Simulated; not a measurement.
# Electron bands of MoS₂, by element

Four layers of MoS₂; a = 3.169 Å in the plane. Calculated with the PBE functional and spin–orbit coupling (a plane-wave cutoff of 420 eV and 12 × 12 × 1 k-points). The size of the dots shows how much of each state lies on each element, as shares of the weight projected on atoms.

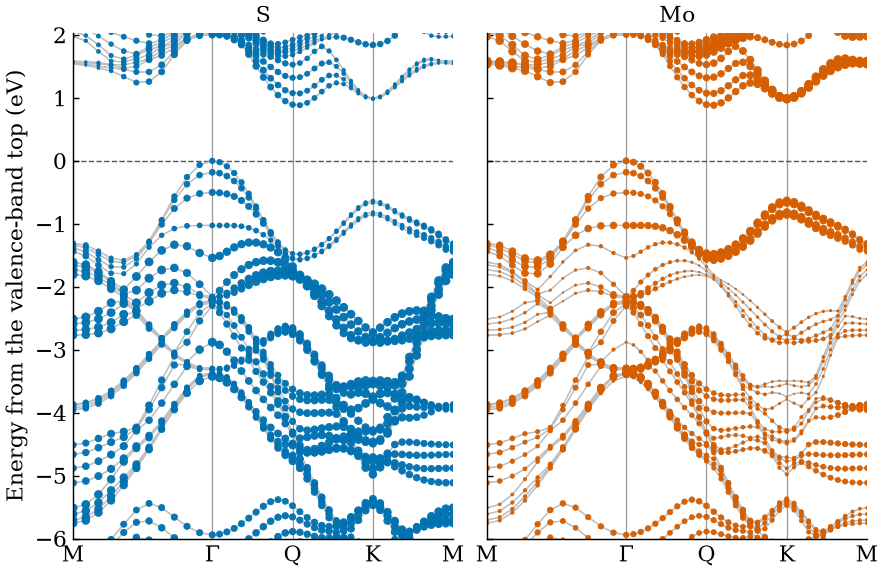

At the valence-band top, at Γ, 55 % of the weight lies on Mo and 45 % on S. At the conduction-band bottom, between Q and K (about 9 % of the way from Q), 59 % of the weight lies on Mo and 41 % on S. Along this path the valence-band top lies at Γ and the conduction-band bottom between Q and K (about 9 % of the way from Q). That makes an indirect gap of 0.88 eV. Vertical transitions start at 1.61 eV, at K. PBE as a rule gives too small a gap, so the measured one is probably larger.

Run time: 4.7 min on 4 threads of Arm Neoverse V2, shared host (SCF and bands, PBE+D3(BJ), spin-orbit, MoS2, 12 atoms, k-mesh 12×12×1, cutoff 420 eV).
